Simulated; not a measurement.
# Atomic motion in the optical modes of Ge

Germanium (Ge, space group Fd3̄m, No. 227). Drawn is one of the zone-centre modes. The arrows give direction and relative size of each atom's displacement. Modes computed with PBEsol by linear response (a plane-wave cutoff of 420 eV and 12 × 12 × 12 k-points), at the computed lattice constants.

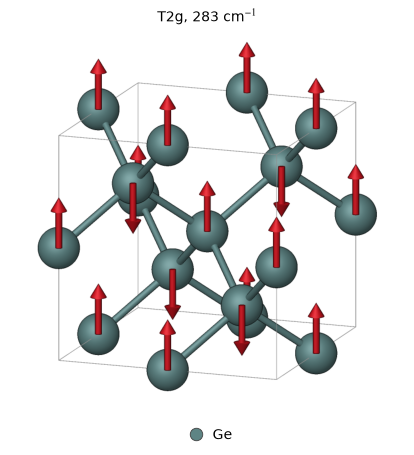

The T2g mode at 283 cm⁻¹ is threefold, so the motion can also point elsewhere.

Cost of the run (DFPT phonons, PBEsol, Ge, 2 atoms, k-mesh 12×12×12, cutoff 420 eV): 13 s of wall time on 4 threads of Arm Neoverse N1, shared host.
